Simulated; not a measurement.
**Geometry relaxation of C₂H₅B₃ (charge +1)**

C₂H₅B₃ (closo-1,5-C2B3), charge +1, multiplicity 2, computed with UKS PBE0-D4/def2-SVP.

The geometry: PBE0-D4/def2-SVP start. Figures and captions count atoms from 1; the log counts them from 0 in places.

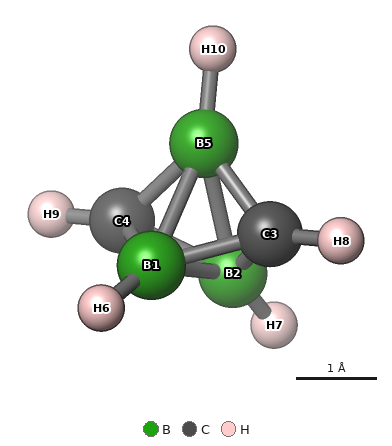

*The starting structure (ball-and-stick view, seen at a tilt; atoms are numbered from 1 in the order of the input).*

Bond lengths as drawn: B–B 1.84 Å, B–C 1.55 Å, B–H 1.20 Å and C–H 1.08 Å.

Results in brief:

```tsv
quantity	value
outcome	converged
total energy	−4165.4846 eV
mean-field energy	−4165.3487 eV
dispersion energy	−0.1359 eV
⟨S²⟩	0.762
SCF solution under orbital rotations	stable
HOMO (either spin)	−15.64 eV
LUMO (either spin)	−12.38 eV
largest force (length of the vector) at the end	0.020 eV/Å
hardware	2 threads of Arm Neoverse N1, 23 GiB of memory available, shared host
wall time	59 s (CPU time 1.9 min)
peak memory	0.36 GiB
```

The input:
```yaml
crystal:
  periodic: [false, false, false]
  atoms:
    - {symbol: B, position_ang: [0.124452, 0.672544, 0.815764]}
    - {symbol: B, position_ang: [0.664026, -0.823857, -0.116698]}
    - {symbol: C, position_ang: [0.684191, 0.641112, -0.632916]}
    - {symbol: C, position_ang: [-0.684193, -0.641109, 0.632917]}
    - {symbol: B, position_ang: [-0.788477, 0.151307, -0.699070]}
    - {symbol: H, position_ang: [0.264457, 1.429220, 1.733621]}
    - {symbol: H, position_ang: [1.411138, -1.750789, -0.247999]}
    - {symbol: H, position_ang: [1.340196, 1.255814, -1.239784]}
    - {symbol: H, position_ang: [-1.340196, -1.255808, 1.239791]}
    - {symbol: H, position_ang: [-1.675586, 0.321565, -1.485626]}
basis:
  gaussian: {orbitals: def2-SVP}
total_charge: 1
magnetization: {spin_polarized: true, initial_magnetization: 1}
hamiltonian: {xc: pbe0, dispersion: d4}
scf: {omitted_lower_state_checks: [starts]}
output: {orbitals: {seedname: orbitals}}
relax: {f_tol: 0.02, max_steps: 100}
```

Launched with:
```bash
dft run in.yaml --threads 2 --pin off --events-out ev --progress --plain --max-ram 4352MiB
```

What the program printed:
```
Functional definition: PBE0
  name "PBE0"
  cite "Adamo & Barone, J. Chem. Phys. 110, 6158 (1999) doi:10.1063/1.478522"
  cite "Perdew, Burke & Ernzerhof, Phys. Rev. Lett. 77, 3865 (1996) doi:10.1103/PhysRevLett.77.3865"
  parent pbe
  parameter a = 0.25
  parameter kappa = 0.804
  parameter beta = 0.06672455060314922
  exchange = (1 - a)*pbe_x(kappa = kappa, mu = beta*pi^2/3) + a*exact_x
  correlation = pbe_c(beta = beta)
these checks for a lower state are left out or cut short: starts
1098 factors; integrals over basis functions are off by at most 2.9e-4 eV
mean field evaluation 1: about -4152.0370 eV, gradient 4.7e1 eV
mean field evaluation 2: about -4142.7414 eV, gradient 6.3e1 eV
mean field evaluation 4: about -4163.7785 eV, gradient 8.3e0 eV
mean field evaluation 8: about -4164.3937 eV, gradient 1.7e0 eV
mean field evaluation 16: about -4165.0053 eV, gradient 4.7e-2 eV
mean field evaluation 32: about -4165.0079 eV, gradient 2.4e-5 eV
mean field -4165.00791485 eV, -153.0612177269 hartree, gradient 7.1e-6 eV, S^2 0.763065; 0 other end points of the search recorded, 0 dependent functions left out
the calculation of the forces begins
reference -4165.00794159 eV, -153.0612187097 hartree; 16, 15 occupied and 79, 80 virtual orbitals, 1098 factors
relax step   1: F+E_penalty+E_count = -4165.14437043 eV  Δ(F+E_penalty+E_count) = +0.000e0 eV  max|allowed force component| = 1.836e0 eV/Å  Δτ_max = 0.0000 Å  (141 SCF iters, accepted)
these checks for a lower state are left out or cut short: starts, cluster_reference, orbital_swaps, neighbouring_geometries, increment
1098 factors; integrals over basis functions are off by at most 3.1e-4 eV
mean field -4165.28974275 eV, -153.0715747111 hartree, gradient 1.8e-5 eV, S^2 0.762495; 0 other end points of the search recorded, 0 dependent functions left out
the calculation of the forces begins
reference -4165.28976947 eV, -153.0715756933 hartree; 16, 15 occupied and 79, 80 virtual orbitals, 1098 factors
relax step   2: F+E_penalty+E_count = -4165.42598256 eV  Δ(F+E_penalty+E_count) = -2.816e-1 eV  max|allowed force component| = 7.894e-1 eV/Å  Δτ_max = 0.0826 Å  (39 SCF iters, accepted)
these checks for a lower state are left out or cut short: starts, cluster_reference, orbital_swaps, neighbouring_geometries, increment
1098 factors; integrals over basis functions are off by at most 3.3e-4 eV
mean field -4165.34488369 eV, -153.0736011035 hartree, gradient 1.6e-5 eV, S^2 0.761956; 0 other end points of the search recorded, 0 dependent functions left out
the calculation of the forces begins
reference -4165.34491048 eV, -153.0736020881 hartree; 16, 15 occupied and 79, 80 virtual orbitals, 1098 factors
relax step   3: F+E_penalty+E_count = -4165.48086002 eV  Δ(F+E_penalty+E_count) = -5.488e-2 eV  max|allowed force component| = 1.648e-1 eV/Å  Δτ_max = 0.0620 Å  (37 SCF iters, accepted)
these checks for a lower state are left out or cut short: starts, cluster_reference, orbital_swaps, neighbouring_geometries, increment
1098 factors; integrals over basis functions are off by at most 3.3e-4 eV
mean field -4165.34739918 eV, -153.0736935462 hartree, gradient 2.0e-5 eV, S^2 0.761866; 0 other end points of the search recorded, 0 dependent functions left out
the calculation of the forces begins
reference -4165.34742601 eV, -153.0736945319 hartree; 16, 15 occupied and 79, 80 virtual orbitals, 1098 factors
relax step   4: F+E_penalty+E_count = -4165.48330295 eV  Δ(F+E_penalty+E_count) = -2.443e-3 eV  max|allowed force component| = 7.262e-2 eV/Å  Δτ_max = 0.0142 Å  (33 SCF iters, accepted)
these checks for a lower state are left out or cut short: starts, cluster_reference, orbital_swaps, neighbouring_geometries, increment
1098 factors; integrals over basis functions are off by at most 3.3e-4 eV
mean field -4165.34823379 eV, -153.0737242175 hartree, gradient 1.5e-5 eV, S^2 0.761794; 0 other end points of the search recorded, 0 dependent functions left out
the calculation of the forces begins
reference -4165.34826063 eV, -153.0737252036 hartree; 16, 15 occupied and 79, 80 virtual orbitals, 1098 factors
relax step   5: F+E_penalty+E_count = -4165.48411399 eV  Δ(F+E_penalty+E_count) = -8.110e-4 eV  max|allowed force component| = 5.066e-2 eV/Å  Δτ_max = 0.0106 Å  (33 SCF iters, accepted)
these checks for a lower state are left out or cut short: starts, cluster_reference, orbital_swaps, neighbouring_geometries, increment
1098 factors; integrals over basis functions are off by at most 3.3e-4 eV
mean field evaluation 64: about -4165.2614 eV, gradient 6.5e-1 eV
mean field -4165.34716738 eV, -153.0736850277 hartree, gradient 2.2e-5 eV, S^2 0.761706; 0 other end points of the search recorded, 0 dependent functions left out
the calculation of the forces begins
reference -4165.34719419 eV, -153.0736860127 hartree; 16, 15 occupied and 79, 80 virtual orbitals, 1098 factors
relax step   6: F+E_penalty+E_count = -4165.48304272 eV  Δ(F+E_penalty+E_count) = +1.071e-3 eV  max|allowed force component| = 9.687e-2 eV/Å  Δτ_max = 0.0192 Å  (37 SCF iters, rejected (line search))
these checks for a lower state are left out or cut short: starts, cluster_reference, orbital_swaps, neighbouring_geometries, increment
1098 factors; integrals over basis functions are off by at most 3.3e-4 eV
mean field -4165.34868953 eV, -153.0737409655 hartree, gradient 2.0e-5 eV, S^2 0.761739; 0 other end points of the search recorded, 0 dependent functions left out
the calculation of the forces begins
reference -4165.34871636 eV, -153.0737419516 hartree; 16, 15 occupied and 79, 80 virtual orbitals, 1098 factors
relax step   7: F+E_penalty+E_count = -4165.48456894 eV  Δ(F+E_penalty+E_count) = -4.549e-4 eV  max|allowed force component| = 1.571e-2 eV/Å  Δτ_max = 0.0094 Å  (33 SCF iters, accepted)
these checks for a lower state are left out or cut short: starts, cluster_reference, orbital_swaps, neighbouring_geometries, increment
1098 factors; integrals over basis functions are off by at most 3.3e-4 eV
mean field -4165.34828643 eV, -153.0737261519 hartree, gradient 1.8e-5 eV, S^2 0.761730; 0 other end points of the search recorded, 0 dependent functions left out
the calculation of the forces begins
reference -4165.34831323 eV, -153.0737271367 hartree; 16, 15 occupied and 79, 80 virtual orbitals, 1098 factors
relax step   8: F+E_penalty+E_count = -4165.48416504 eV  Δ(F+E_penalty+E_count) = +4.039e-4 eV  max|allowed force component| = 4.007e-2 eV/Å  Δτ_max = 0.0255 Å  (40 SCF iters, rejected (line search))
relax step   9: F+E_penalty+E_count = -4165.48456894 eV  Δ(F+E_penalty+E_count) = +0.000e0 eV  max|allowed force component| = 1.571e-2 eV/Å  Δτ_max = 0.0000 Å  (33 SCF iters, accepted)
```

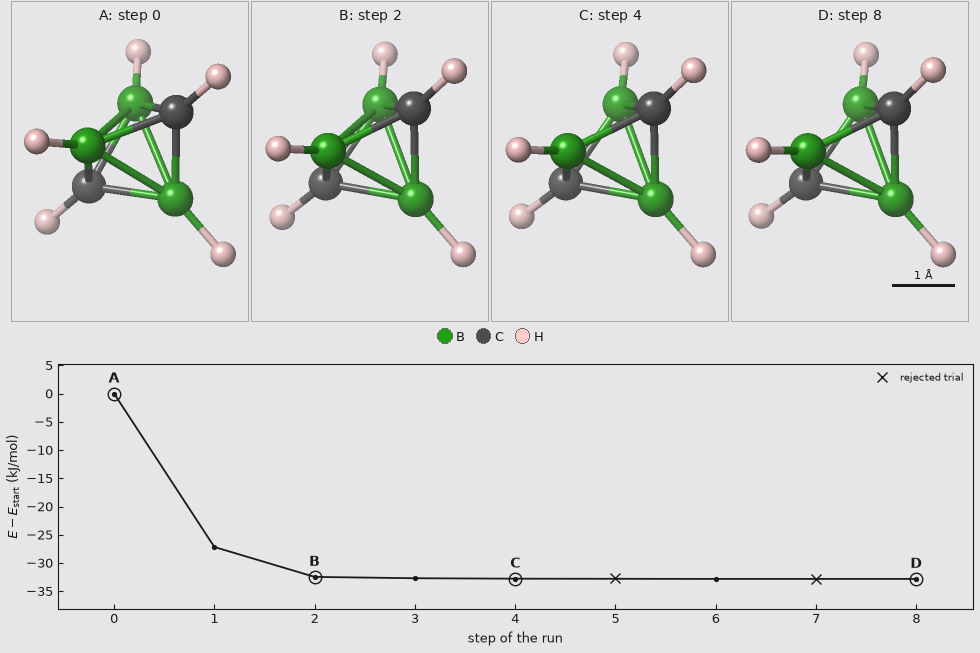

*Frames of the relaxation (ball-and-stick view, seen at a tilt) above the curves, on which the letters mark them (the first geometry is step 0 here and step 1 in the log).*

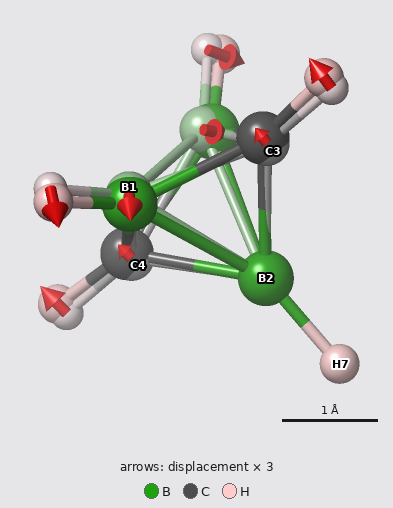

*Start (faint) and end (solid) with the displacements as red arrows, magnified 3 times (ball-and-stick view, seen at a tilt). The two geometries are laid on each other by the best rigid fit.*

The largest moves after the best rigid fit, 0.17 Å, are those of H6 and H10. Largest moves by element: H 0.17 Å, B 0.12 Å, C 0.07 Å. Among the contacts that change: B1–B5 1.844 → 2.042 Å, B2–C3 1.553 → 1.613 Å, B1–C3 1.553 → 1.577 Å, C3–H8 1.085 → 1.091 Å. Among the angles that change: B1–C3–B5 72.8° → 80.7°, B1–B2–B5 60.0° → 67.2°, C3–B2–C4 93.5° → 89.6°. The energy falls by 32.8 kJ/mol in 8 geometry steps. Largest force component: 1.8 eV/Å at the start, 0.016 eV/Å at the end. The line search rejected the trial steps at points 5, 7 (counted from 0) and went back. (Atoms are counted from 1 in the order of the input.)

```
these checks for a lower state are left out or cut short: starts
1098 factors; integrals over basis functions are off by at most 3.3e-4 eV
mean field -4165.34868953 eV, -153.0737409655 hartree, gradient 2.0e-5 eV, S^2 0.761739; 0 other end points of the search recorded, 0 dependent functions left out
the calculation of the forces begins
reference -4165.34871636 eV, -153.0737419516 hartree; 16, 15 occupied and 79, 80 virtual orbitals, 1098 factors
Total energy: -4165.48459577 eV, -153.0787354276 hartree
Atom 0 at     0.218452     0.644976     0.889474 Å, force    -0.003282    -0.008448    -0.012136 eV/Å
Atom 1 at     0.670898    -0.832393    -0.117913 Å, force    -0.012681     0.015708     0.002214 eV/Å
Atom 2 at     0.644703     0.697159    -0.628392 Å, force     0.004319    -0.014430     0.002384 eV/Å
Atom 3 at    -0.730151    -0.591121     0.643433 Å, force     0.012669    -0.006600    -0.005332 eV/Å
Atom 4 at    -0.792781     0.067590    -0.788536 Å, force     0.010536    -0.000575     0.010845 eV/Å
Atom 5 at     0.400976     1.367724     1.818871 Å, force    -0.001255    -0.000440    -0.001788 eV/Å
Atom 6 at     1.413286    -1.753474    -0.248403 Å, force    -0.000916     0.001142     0.000161 eV/Å
Atom 7 at     1.262765     1.365351    -1.230790 Å, force    -0.007861     0.003890     0.003400 eV/Å
Atom 8 at    -1.430000    -1.157857     1.260188 Å, force    -0.002477     0.008934    -0.001590 eV/Å
Atom 9 at    -1.658142     0.192044    -1.597931 Å, force     0.000949     0.000819     0.001843 eV/Å
Dipole moment:     0.049719    -0.061699    -0.008758 e Å
Checks for a lower state left out: starts
```

Trajectory as extended XYZ (Å, eV, eV/Å), 9 frames, from step=1 to step=9:
```
10
Properties=species:S:1:pos:R:3:forces:R:3 step=1 energy=-4165.14437
B     0.1245    0.6725    0.8158    1.3789   0.2147   1.7084
B     0.6640   -0.8239   -0.1167    1.1953  -1.4831  -0.2102
C     0.6842    0.6411   -0.6329   -0.1411   1.8362  -0.5468
C    -0.6842   -0.6411    0.6329   -1.6665   0.4068   0.8647
B    -0.7885    0.1513   -0.6991   -0.7469  -0.9990  -1.8196
H     0.2645    1.4292    1.7336   -0.0382  -0.1054  -0.1481
H     1.4111   -1.7508   -0.2480   -0.1131   0.1404   0.0199
H     1.3402    1.2558   -1.2398    0.1176   0.1090  -0.1084
H    -1.3402   -1.2558    1.2398   -0.1165  -0.1104   0.1081
H    -1.6756    0.3216   -1.4856    0.1305  -0.0091   0.1319
10
Properties=species:S:1:pos:R:3:forces:R:3 step=2 energy=-4165.42598
B     0.1789    0.6492    0.8509    0.4833   0.2603   0.7864
B     0.6657   -0.8259   -0.1170    0.5036  -0.6249  -0.0886
C     0.6621    0.6825   -0.6338   -0.0481   0.4869  -0.1386
C    -0.7191   -0.6117    0.6439   -0.4404   0.1193   0.2245
B    -0.7828    0.1001   -0.7448   -0.4660  -0.2818  -0.7894
H     0.3303    1.3942    1.7693    0.0079  -0.0220  -0.0137
H     1.4093   -1.7485   -0.2477   -0.0338   0.0420   0.0059
H     1.3075    1.3156   -1.2407    0.0190   0.0482  -0.0280
H    -1.3906   -1.2126    1.2553   -0.0469  -0.0136   0.0329
H    -1.6613    0.2572   -1.5354    0.0213  -0.0143   0.0086
10
Properties=species:S:1:pos:R:3:forces:R:3 step=3 energy=-4165.48086
B     0.2116    0.6431    0.8801    0.0241   0.1368   0.1648
B     0.6706   -0.8321   -0.1179    0.0156  -0.0193  -0.0027
C     0.6443    0.7011   -0.6295    0.0917  -0.0540  -0.0367
C    -0.7337   -0.5902    0.6452    0.0369  -0.1054   0.0141
B    -0.7882    0.0723   -0.7788   -0.1599   0.0317  -0.1409
H     0.3787    1.3766    1.8038    0.0197  -0.0091   0.0120
H     1.4126   -1.7526   -0.2483    0.0082  -0.0101  -0.0014
H     1.2803    1.3480   -1.2354   -0.0185   0.0251   0.0025
H    -1.4165   -1.1790    1.2594   -0.0205   0.0233   0.0043
H    -1.6597    0.2128   -1.5787    0.0028  -0.0188  -0.0160
10
Properties=species:S:1:pos:R:3:forces:R:3 step=4 energy=-4165.48330
B     0.2140    0.6462    0.8859    0.0002   0.0288   0.0294
B     0.6713   -0.8329   -0.1180   -0.0478   0.0593   0.0084
C     0.6435    0.7011   -0.6290    0.0373  -0.0726   0.0025
C    -0.7336   -0.5893    0.6449    0.0615  -0.0500  -0.0198
B    -0.7925    0.0715   -0.7842   -0.0319   0.0105  -0.0239
H     0.3894    1.3740    1.8128    0.0085  -0.0064   0.0027
H     1.4134   -1.7536   -0.2484    0.0044  -0.0055  -0.0008
H     1.2756    1.3529   -1.2342   -0.0187   0.0219   0.0038
H    -1.4204   -1.1733    1.2597   -0.0175   0.0231   0.0026
H    -1.6608    0.2034   -1.5893    0.0040  -0.0091  -0.0049
10
Properties=species:S:1:pos:R:3:forces:R:3 step=5 energy=-4165.48411
B     0.2162    0.6466    0.8886   -0.0026  -0.0061  -0.0090
B     0.6707   -0.8322   -0.1179   -0.0389   0.0482   0.0068
C     0.6435    0.6999   -0.6286    0.0142  -0.0507   0.0089
C    -0.7325   -0.5894    0.6442    0.0446  -0.0222  -0.0192
B    -0.7937    0.0700   -0.7871    0.0077  -0.0002   0.0080
H     0.3979    1.3700    1.8178   -0.0008  -0.0019  -0.0028
H     1.4131   -1.7532   -0.2484   -0.0004   0.0005   0.0001
H     1.2694    1.3590   -1.2326   -0.0146   0.0149   0.0037
H    -1.4251   -1.1658    1.2600   -0.0117   0.0177   0.0009
H    -1.6595    0.1953   -1.5961    0.0024  -0.0001   0.0025
10
Properties=species:S:1:pos:R:3:forces:R:3 step=6 energy=-4165.48304 accepted=F
B     0.2247    0.6403    0.8916   -0.0759   0.0686  -0.0129
B     0.6703   -0.8317   -0.1178   -0.0307   0.0381   0.0054
C     0.6415    0.7015   -0.6279    0.0784  -0.0941  -0.0151
C    -0.7337   -0.5871    0.6441    0.0754  -0.0969  -0.0119
B    -0.7900    0.0610   -0.7922   -0.0476   0.0847   0.0345
H     0.4088    1.3618    1.8212    0.0032   0.0033   0.0071
H     1.4126   -1.7526   -0.2483    0.0018  -0.0023  -0.0003
H     1.2574    1.3738   -1.2304   -0.0321  -0.0303   0.0298
H    -1.4370   -1.1509    1.2620    0.0323   0.0301  -0.0299
H    -1.6545    0.1838   -1.6023   -0.0049  -0.0013  -0.0067
10
Properties=species:S:1:pos:R:3:forces:R:3 step=7 energy=-4165.48457
B     0.2185    0.6450    0.8895   -0.0033  -0.0084  -0.0121
B     0.6709   -0.8324   -0.1179   -0.0127   0.0157   0.0022
C     0.6447    0.6972   -0.6284    0.0043  -0.0144   0.0024
C    -0.7302   -0.5911    0.6434    0.0127  -0.0066  -0.0053
B    -0.7928    0.0676   -0.7885    0.0105  -0.0006   0.0108
H     0.4010    1.3677    1.8189   -0.0013  -0.0004  -0.0018
H     1.4133   -1.7535   -0.2484   -0.0009   0.0011   0.0002
H     1.2628    1.3654   -1.2308   -0.0079   0.0039   0.0034
H    -1.4300   -1.1579    1.2602   -0.0025   0.0089  -0.0016
H    -1.6581    0.1920   -1.5979    0.0009   0.0008   0.0018
10
Properties=species:S:1:pos:R:3:forces:R:3 step=8 energy=-4165.48416 accepted=F
B     0.2121    0.6528    0.8905    0.0049   0.0038   0.0091
B     0.6667   -0.8348   -0.1249   -0.0291   0.0032  -0.0282
C     0.6515    0.7011   -0.6171    0.0020  -0.0283  -0.0191
C    -0.7233   -0.5872    0.6548    0.0070  -0.0236  -0.0238
B    -0.7865    0.0598   -0.7897    0.0144   0.0242   0.0401
H     0.3935    1.3764    1.8196   -0.0046   0.0063   0.0014
H     1.4007   -1.7607   -0.2693    0.0084   0.0097   0.0188
H     1.2647    1.3664   -1.2276   -0.0083   0.0012   0.0027
H    -1.4281   -1.1568    1.2634   -0.0012   0.0079  -0.0038
H    -1.6513    0.1830   -1.5997    0.0065  -0.0043   0.0027
10
Properties=species:S:1:pos:R:3:forces:R:3 step=9 energy=-4165.48457
B     0.2185    0.6450    0.8895   -0.0033  -0.0084  -0.0121
B     0.6709   -0.8324   -0.1179   -0.0127   0.0157   0.0022
C     0.6447    0.6972   -0.6284    0.0043  -0.0144   0.0024
C    -0.7302   -0.5911    0.6434    0.0127  -0.0066  -0.0053
B    -0.7928    0.0676   -0.7885    0.0105  -0.0006   0.0108
H     0.4010    1.3677    1.8189   -0.0013  -0.0004  -0.0018
H     1.4133   -1.7535   -0.2484   -0.0009   0.0011   0.0002
H     1.2628    1.3654   -1.2308   -0.0079   0.0039   0.0034
H    -1.4300   -1.1579    1.2602   -0.0025   0.0089  -0.0016
H    -1.6581    0.1920   -1.5979    0.0009   0.0008   0.0018
```

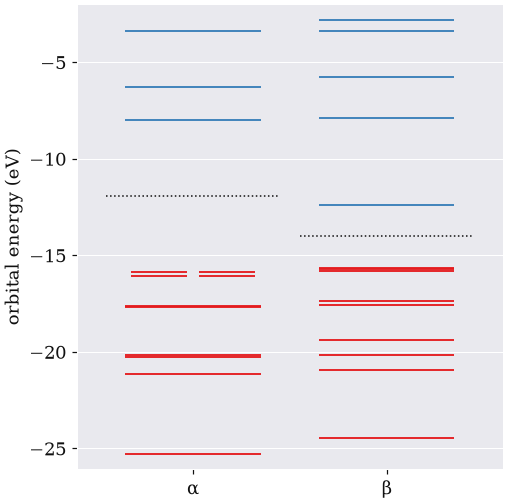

*Orbital energies near the frontier for α and β spins; the dotted line parts filled from empty levels, and levels within 0.02 eV of each other stand side by side.*

α: highest filled −15.86 eV, lowest empty −8.01 eV, 7.85 eV apart; β: highest filled −15.64 eV, lowest empty −12.38 eV, 3.26 eV apart.

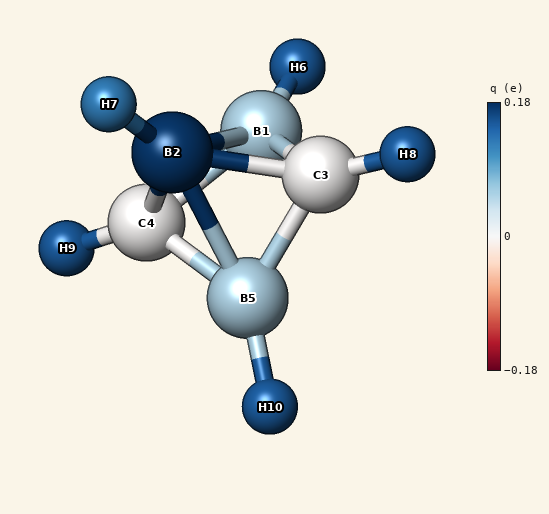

*Mulliken charges, as the colour of each atom (ball-and-stick view, seen at a tilt; atoms are numbered from 1 in the order of the input).*

By element: B +0.05 to +0.17, C 0.00 and H +0.12 to +0.15 e.
